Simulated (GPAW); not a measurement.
# The Rh L₃ edge of InRh with and without a core hole

InRh in the cubic space group Pm3̄m, with a = 3.196 Å. The nearest neighbours of the Rh atom in question are eight In at 2.77 Å and six Rh at 3.20 Å. GPAW gave the spectrum, with LDA and dipole transitions into the empty bands. The lines are broadened by a Gaussian of 2.13 eV full width that widens to 3.5 eV at 25 eV.

Both curves are for the same site and scaled to the same mean over the first 20 eV, so a change of the whole doesn't show. Each counts energy from its own Fermi level.

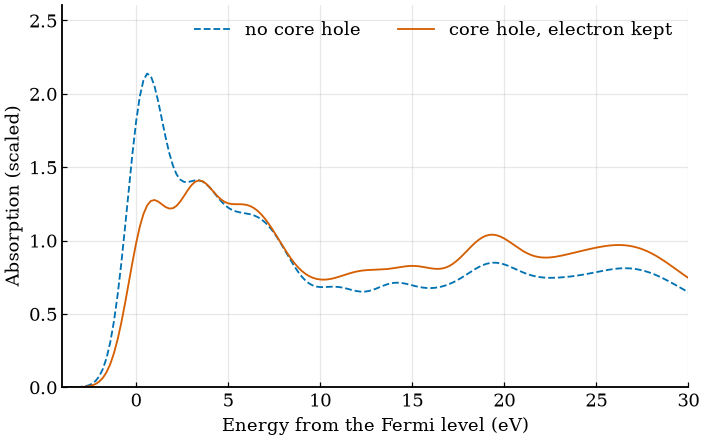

With the hole, the first 6 eV of the scaled curve hold 16 % less weight than without it. Point by point the curves differ by up to 43 % of the greatest height. In a metal the hole can pull levels below the Fermi level, where they fill and no longer absorb. A strong maximum moves from 0.6 to 1.0 eV and shrinks to 60 % of its height. Only the L₃ part is shown: the L₂ edge isn't added. Only 7.1 Å part a hole from its images, so a larger cell could change the shape somewhat.

Unless a measurement is named, the values are calculated.

Wall times of the underlying runs (GPAW, LDA, InRh, cutoff 430 eV), all on 4 MPI ranks of Arm Neoverse V2, shared host:

| run | atoms | k-mesh | spectrum's k-mesh | empty bands | core hole | wall time |
| --- | --- | --- | --- | --- | --- | --- |
| SCF | 2 | 8×8×8 | – | – | – | 5.7 s |
| core-level spectrum | 2 | 11×11×11 | 8×8×8 | 28 | – | 12 s |
| core-level spectrum | 18 | 4×4×4 | 4×4×4 | 222 | XCH | 8.3 min |
